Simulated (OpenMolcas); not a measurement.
**Ti²⁺: multiconfigurational calculation**

System: Ti²⁺, among 4 point charges of −3 e at 1.9 Å, tetrahedron (Td), whose field is part of the energies.
Method: state-averaged CASSCF, active space 2 electrons in the shell 3d, basis ANO-RCC-VDZP, DKH2 scalar Hamiltonian, spin-orbit coupling by RASSI with atomic mean-field integrals (OpenMolcas).

## Input
```
&GATEWAY
Coord
1

Ti 0.0 0.0 0.0
Basis=ANO-RCC-VDZP
Group=NoSym
NoMove
AngMom=0.0 0.0 0.0
AMFI
XField
4 Angstrom 0
1.096966 1.096966 1.096966 -3.000000
1.096966 -1.096966 -1.096966 -3.000000
-1.096966 1.096966 -1.096966 -3.000000
-1.096966 -1.096966 1.096966 -3.000000
&SEWARD
&RASSCF
FileOrb=start.orb
Symmetry=1
Spin=3
nActEl=2 0 0
Inactive=9
Ras2=5
CIRoot=10 10 1
SDav=10
CIMx=300
Iter=120 100
PrWF=0.3
OrbListing=Nothing
MaxOrb=0
SupSym
1
10 10 11 12 13 14 23 24 25 26 27
>>> COPY $Project.JobIph JOB001
&RASSCF
FileOrb=start.orb
Symmetry=1
Spin=1
nActEl=2 0 0
Inactive=9
Ras2=5
CIRoot=15 15 1
SDav=15
CIMx=300
Iter=120 100
PrWF=0.3
OrbListing=Nothing
MaxOrb=0
SupSym
1
10 10 11 12 13 14 23 24 25 26 27
>>> COPY $Project.JobIph JOB002
&RASSI
NrOfJobIphs=2 10 15
1 2 3 4 5 6 7 8 9 10
1 2 3 4 5 6 7 8 9 10 11 12 13 14 15
IphNames
JOB001
JOB002
EJob
SpinOrbit
DIPRint=1.0
SOCoupling=1000.0
Subsets=2
Property=9
'ANGMOM' 1 'ANGMOM' 2 'ANGMOM' 3 'MLTPL  1' 1 'MLTPL  1' 2 'MLTPL  1' 3
'AMFI' 1 'AMFI' 2 'AMFI' 3
SOProperty=3
'ANGMOM' 1 'ANGMOM' 2 'ANGMOM' 3
```

The file start.orb holds starting orbitals from an earlier step. A driver script formed the levels outside the program, from RASSI's spin-orbit matrix and the active-space energies, averaged over the components of each term or state.

Launched with:
```bash
OMP_NUM_THREADS=1 MOLCAS_MEM=1689 MOLCAS_PROJECT=a pymolcas a.inp > a.log  # once for each step of the input, in one work folder
```

## Log (extracts)
```
--- SEWARD ---
Basis set label: TI.ANO-RCC...5S4P2D1F.

      Electronic valence basis set:
      ------------------
      Associated Effective Charge  22.000000 au
      Associated Actual Charge     22.000000 au
      Nuclear Model: Point charge

      Shell  nPrim  nBasis  Cartesian Spherical Contaminant
         s      21       5        X
         p      15       4        X
         d      10       2                 X
         f       6       1                 X
                  Relativistic Douglas-Kroll-Hess integrals:
                    - DKH order of Hamiltonian: 2
                    - DKH order of Properties : 0
                  Atomic mean-field integrals
--- RASSCF ---
Wave function specifications:
      -----------------------------

      Number of closed shell electrons          18
      Number of electrons in active shells       2
      Max number of holes in RAS1 space          0
      Max nr of electrons in RAS3 space          0
      Number of inactive orbitals                9
      Number of active orbitals                  5
      Number of secondary orbitals              20
      Spin quantum number                      1.0
      State symmetry                             1
Orbital specifications:
      -----------------------

      Symmetry species                           1
                                                 a
      Frozen orbitals                            0
      Inactive orbitals                          9
      Active orbitals                            5
      RAS1 orbitals                              0
      RAS2 orbitals                              5
      RAS3 orbitals                              0
      Secondary orbitals                        20
      Deleted orbitals                           0
      Number of basis functions                 34
      Number of CSFs                            10
      Number of root(s) required                10
      Iter CI   SX   CI       RASSCF       Energy    max ROT     max BLB   max BLB  Level Ln srch  Step   QN
          iter iter root      energy       change     param      element    value   shift minimum  type update
 Nr of preliminary CI iterations:   1
        1   1    6    0  -858.74189513    0.00E+00   8.43E-02    6  29 1  9.24E-02*  0.14   0.00    SX    NO
        2   1    6    0  -858.75300528   -1.11E-02* -4.19E-02    7  20 1  2.02E-02*  0.14   0.00    SX    NO
        3   1    6    0  -858.75373930   -7.34E-04*  9.60E-03    9  22 1 -1.16E-02*  0.11   0.00    SX    NO
        4   1    5    0  -858.75383146   -9.22E-05*  5.94E-03    7  20 1  5.18E-03*  0.12   0.00    SX    NO
        5   1    5    0  -858.75385227   -2.08E-05*  1.45E-03    8  21 1 -2.94E-03*  0.11   0.67    QN   YES
        6   1    4    0  -858.75385940   -7.13E-06*  1.13E-04    8  18 1  8.61E-05   0.11   1.01    QN   YES
        7   1    4    0  -858.75385942   -1.79E-08* -4.42E-05    7  17 1  1.95E-05   0.11   1.32    QN   YES
        8   1    2    0  -858.75385942   -1.28E-09   1.04E-06    6  16 1 -4.02E-07   0.11   1.01    QN   YES
      Convergence after  8 iterations
        9   1    2    0  -858.75385942   -1.25E-12   1.04E-06    9  31 1 -9.54E-08   0.11   1.01    QN   YES
      Natural orbitals and occupation numbers for root  1
      sym 1:   0.000000  -0.000000   1.000000  -0.000000   1.000000
      Natural orbitals and occupation numbers for root  2
      sym 1:   0.979238   0.020762   0.979238  -0.000000   0.020762
      Natural orbitals and occupation numbers for root  3
      sym 1:   0.000000   0.797085   0.202915   0.202915   0.797085
::    RASSCF root number  1 Total energy:   -858.83552420
::    RASSCF root number  2 Total energy:   -858.78362842
::    RASSCF root number  3 Total energy:   -858.78362842
::    RASSCF root number  4 Total energy:   -858.78362842
::    RASSCF root number  5 Total energy:   -858.75301565
::    RASSCF root number  6 Total energy:   -858.75301565
::    RASSCF root number  7 Total energy:   -858.75301565
::    RASSCF root number  8 Total energy:   -858.69771260
::    RASSCF root number  9 Total energy:   -858.69771260
::    RASSCF root number 10 Total energy:   -858.69771260
--- RASSCF ---
Wave function specifications:
      -----------------------------

      Number of closed shell electrons          18
      Number of electrons in active shells       2
      Max number of holes in RAS1 space          0
      Max nr of electrons in RAS3 space          0
      Number of inactive orbitals                9
      Number of active orbitals                  5
      Number of secondary orbitals              20
      Spin quantum number                      0.0
      State symmetry                             1
Orbital specifications:
      -----------------------

      Symmetry species                           1
                                                 a
      Frozen orbitals                            0
      Inactive orbitals                          9
      Active orbitals                            5
      RAS1 orbitals                              0
      RAS2 orbitals                              5
      RAS3 orbitals                              0
      Secondary orbitals                        20
      Deleted orbitals                           0
      Number of basis functions                 34
      Number of CSFs                            15
      Number of root(s) required                15
      Iter CI   SX   CI       RASSCF       Energy    max ROT     max BLB   max BLB  Level Ln srch  Step   QN
          iter iter root      energy       change     param      element    value   shift minimum  type update
 Nr of preliminary CI iterations:   1
        1   1    4    0  -858.70025316    0.00E+00   3.20E-02   10  23 1 -8.22E-03*  0.11   0.00    SX    NO
        2   1    6    0  -858.70108039   -8.27E-04*  8.19E-03    9  22 1 -1.45E-02*  0.10   0.00    SX    NO
        3   1    5    0  -858.70117791   -9.75E-05*  6.22E-03    9  22 1  4.81E-03*  0.10   0.00    SX    NO
        4   1    5    0  -858.70120132   -2.34E-05*  3.03E-03    9  22 1 -3.45E-03*  0.10   0.00    SX    NO
        5   1    5    0  -858.70120819   -6.86E-06*  1.16E-03    9  22 1  1.76E-03*  0.10   0.64    QN   YES
        6   1    4    0  -858.70121130   -3.11E-06* -2.77E-05    9  19 1  2.34E-05   0.10   1.01    QN   YES
        7   1    3    0  -858.70121130   -2.22E-09   7.13E-06    9  19 1  7.61E-06   0.10   1.30    QN   YES
      Convergence after  7 iterations
        8   1    3    0  -858.70121130   -1.41E-10   7.13E-06    9  19 1  1.97E-07   0.10   1.30    QN   YES
      Natural orbitals and occupation numbers for root  1
      sym 1:   0.001077   0.010187   0.992049   0.004639   0.992049
      Natural orbitals and occupation numbers for root  2
      sym 1:   0.005963   0.009524   0.992049   0.000415   0.992049
      Natural orbitals and occupation numbers for root  3
      sym 1:   0.045507   0.045507   0.931739   0.045507   0.931739
::    RASSCF root number  1 Total energy:   -858.78798392
::    RASSCF root number  2 Total energy:   -858.78798392
::    RASSCF root number  3 Total energy:   -858.75238063
::    RASSCF root number  4 Total energy:   -858.73222282
::    RASSCF root number  5 Total energy:   -858.73222282
::    RASSCF root number  6 Total energy:   -858.73222282
::    RASSCF root number  7 Total energy:   -858.71638521
::    RASSCF root number  8 Total energy:   -858.71638521
::    RASSCF root number  9 Total energy:   -858.71638521
::    RASSCF root number 10 Total energy:   -858.65603534
::    RASSCF root number 11 Total energy:   -858.65603534
::    RASSCF root number 12 Total energy:   -858.65500774
::    RASSCF root number 13 Total energy:   -858.65500774
::    RASSCF root number 14 Total energy:   -858.65500774
::    RASSCF root number 15 Total energy:   -858.56690310
--- RASSI ---
SPIN-FREE ENERGIES:
  (Shifted by EMIN (a.u.) =       -858.8355242032)

 SF State       Relative EMIN(au)   Rel lowest level(eV)    D:o, cm**(-1)      L_eff

     1             0.0000000000        0.0000000000              0.0000         2.9
    11             0.0475402822        1.2936369814          10433.8859         2.8
    12             0.0475402822        1.2936369814          10433.8859         2.8
     4             0.0518957795        1.4121561003          11389.8071         2.9
     2             0.0518957795        1.4121561003          11389.8071         2.9
     3             0.0518957795        1.4121561003          11389.8071         2.9
     7             0.0825085483        2.2451719766          18108.5332         2.4
     5             0.0825085483        2.2451719766          18108.5332         2.4
     6             0.0825085483        2.2451719766          18108.5332         2.4
    13             0.0831435706        2.2624518147          18247.9045         3.6
    14             0.1033013871        2.8109739452          22672.0339         2.6
    15             0.1033013871        2.8109739452          22672.0339         2.6
    16             0.1033013871        2.8109739452          22672.0339         2.6
    17             0.1191389967        3.2419372560          26147.9874         3.9
    18             0.1191389967        3.2419372560          26147.9874         3.9
    19             0.1191389967        3.2419372560          26147.9874         3.9
     8             0.1378116071        3.7500448713          30246.1517         1.9
     9             0.1378116071        3.7500448713          30246.1517         1.9
    10             0.1378116071        3.7500448713          30246.1517         1.9
    20             0.1794888605        4.8841407100          39393.2515         3.4
    21             0.1794888605        4.8841407100          39393.2515         3.4
    22             0.1805164671        4.9121033114          39618.7851         3.5
    23             0.1805164671        4.9121033114          39618.7851         3.5
    24             0.1805164671        4.9121033114          39618.7851         3.5
    25             0.2686211060        7.3095526705          58955.5182         1.4
     Dipole printing threshold changed to   1.00000000E+00

++ Dipole transition strengths (spin-free states):
   -----------------------------------------------
     for osc. strength at least  1.00000000E+00

  ( Max oscillator strength is only    5.1794897133326730E-036 )
--
Eigenvalues of complex Hamiltonian:
   -----------------------------------
  (Shifted by EMIN (a.u.) =       -858.8355242032)

 SO State       Relative EMIN(au)   Rel lowest level(eV)    D:o, cm**(-1)     J-value

     1            -0.0000112607        0.0000000000              0.0000         2.5
     2            -0.0000112607        0.0000000000              0.0000         2.6
     3            -0.0000112607        0.0000000000              0.0000         2.5
     4             0.0474533159        1.2915769274          10417.2705         2.2
     5             0.0474533159        1.2915769274          10417.2705         2.2
     6             0.0516058283        1.4045725469          11328.6416         2.3
     7             0.0517496207        1.4084853355          11360.2004         2.5
     8             0.0517496207        1.4084853355          11360.2004         2.4
     9             0.0517496207        1.4084853355          11360.2004         2.4
    10             0.0520326490        1.4161869288          11422.3179         2.5
    11             0.0520326490        1.4161869288          11422.3179         2.7
    12             0.0520326490        1.4161869288          11422.3179         2.7
    13             0.0520981487        1.4179692669          11436.6934         2.7
    14             0.0520981487        1.4179692669          11436.6934         2.5
    15             0.0822891361        2.2395078861          18062.8493         2.6
    16             0.0823712258        2.2417416600          18080.8659         2.1
    17             0.0823712258        2.2417416600          18080.8659         1.8
    18             0.0823712258        2.2417416600          18080.8659         2.1
    19             0.0823868784        2.2421675887          18084.3012         2.1
    20             0.0823868784        2.2421675887          18084.3012         2.0
    21             0.0826500517        2.2493289005          18142.0611         1.8
    22             0.0826500517        2.2493289005          18142.0611         2.5
    23             0.0826500517        2.2493289005          18142.0611         2.5
    24             0.0836361348        2.2761615868          18358.4813         2.7
    25             0.1032890409        2.8109444075          22671.7956         2.1
    26             0.1032890409        2.8109444075          22671.7956         2.1
    27             0.1032890409        2.8109444075          22671.7956         1.9
    28             0.1191413811        3.2423085586          26150.9821         3.7
    29             0.1191413811        3.2423085586          26150.9821         1.6
    30             0.1191413811        3.2423085586          26150.9821         3.7
    31             0.1378122728        3.7503694053          30248.7692         2.1
    32             0.1378122728        3.7503694053          30248.7692         1.5
    33             0.1378186232        3.7505422079          30250.1630         1.7
    34             0.1378208010        3.7506014690          30250.6409         1.9
    35             0.1378208010        3.7506014690          30250.6409         1.9
    36             0.1378208010        3.7506014690          30250.6409         1.5
    37             0.1378227950        3.7506557287          30251.0786         1.9
    38             0.1378227950        3.7506557287          30251.0786         1.9
    39             0.1378227950        3.7506557287          30251.0786         1.5
    40             0.1794944619        4.8845995506          39396.9523         2.5
    41             0.1794944619        4.8845995506          39396.9523         2.8
Weights of the five most important spin-orbit-free states for each spin-orbit state.

 SO State  Total energy (au)           Spin-free states, spin, and weights
 -------------------------------------------------------------------------------------------------------
    1        -0.000011       1 1.0  0.9998    2 1.0  0.0001    3 1.0  0.0001    4 1.0  0.0000   16 0.0  0.0000
    2        -0.000011       1 1.0  0.9998    3 1.0  0.0001    4 1.0  0.0001   14 0.0  0.0000    2 1.0  0.0000
    3        -0.000011       1 1.0  0.9998    2 1.0  0.0001    4 1.0  0.0001    3 1.0  0.0000   15 0.0  0.0000
    4         0.047453      12 0.0  0.9832    4 1.0  0.0079    2 1.0  0.0048    3 1.0  0.0038    7 1.0  0.0002
    5         0.047453      11 0.0  0.9832    3 1.0  0.0072    2 1.0  0.0062    4 1.0  0.0031    6 1.0  0.0002
    6         0.051606       4 1.0  0.3333    3 1.0  0.3333    2 1.0  0.3333   12 0.0  0.0000   11 0.0  0.0000
    7         0.051750       4 1.0  0.4997    3 1.0  0.4965    2 1.0  0.0034    1 1.0  0.0002    7 1.0  0.0001
    8         0.051750       4 1.0  0.4991    2 1.0  0.4966    3 1.0  0.0039    1 1.0  0.0002    5 1.0  0.0001
    9         0.051750       2 1.0  0.4996    3 1.0  0.4992    4 1.0  0.0008    1 1.0  0.0002    5 1.0  0.0001
   10         0.052033       4 1.0  0.4988    3 1.0  0.4904    2 1.0  0.0106    6 1.0  0.0001    7 1.0  0.0001
   11         0.052033       2 1.0  0.4905    4 1.0  0.4255    3 1.0  0.0839    5 1.0  0.0001    6 1.0  0.0001
   12         0.052033       2 1.0  0.4987    3 1.0  0.4255    4 1.0  0.0755    5 1.0  0.0001    7 1.0  0.0001
```

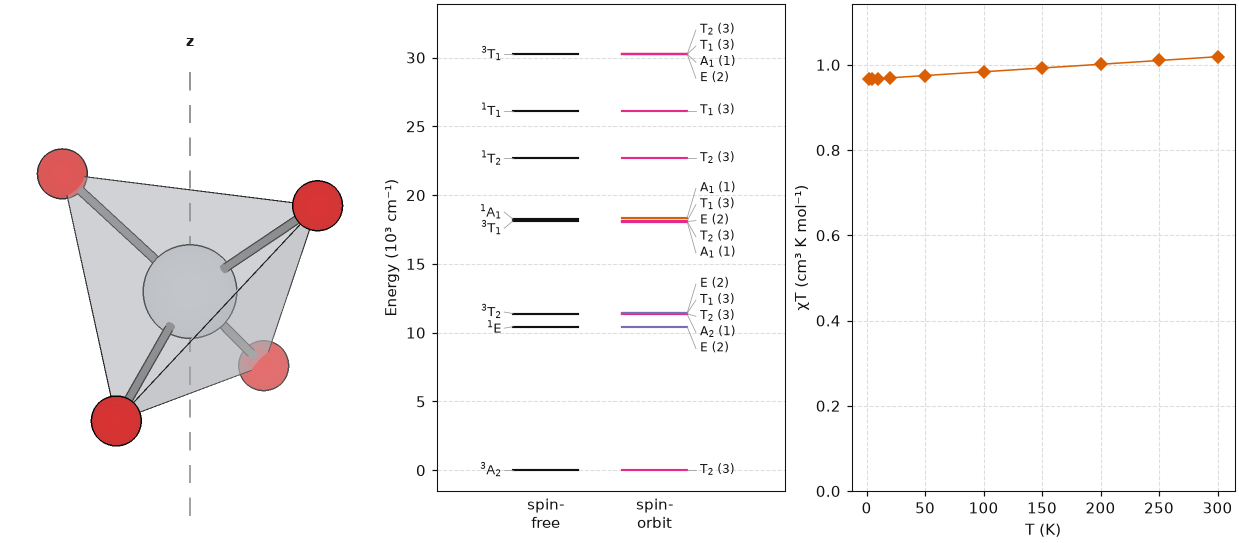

Fig. 1: Ti²⁺ (3d²) among 4 point charges of −3 e at 1.9 Å, arranged as: tetrahedron (Td), with its levels and susceptibility. Labels give the representation in O, Td, D4 or D3 as the site allows (double group for half-integer spin) where it could be assigned and, in brackets, the degeneracy; spin-free states, where drawn, share the zero of the spin-orbit levels. Powder susceptibility by Van Vleck's formula. The ground level is T₂, 3-fold degenerate, 100 % from states of spin multiplicity 3. The next level lies at 10,400 cm⁻¹ (E). The lowest spin-free state is ³A₂, from the free-ion F term; of the same spin there follow at 11,400 cm⁻¹ (³T₂), 18,100 cm⁻¹ (³T₁) and 30,200 cm⁻¹ (³T₁) above it. χT is 0.966 cm³ K mol⁻¹ at 2 K and 1.02 at 300 K, an effective moment of 2.86 μB.

## Summary

| quantity | value |
| --- | --- |
| outcome | converged |
| energy of the lowest spin-free term | −858.83552 hartree |
| energy of the lowest spin-orbit level | −858.83554 hartree |
| largest spread among components of a term | 0.0 cm⁻¹ |
| hardware | 1 thread of Arm Neoverse V2, 24 GiB of memory available, shared host |
| wall time | 4.5 s |

## Notes

Without dynamic correlation the splittings between terms come out too large, often by 20 to 50 %. Limits: point charges lack covalency, field too small at true ligand charges.
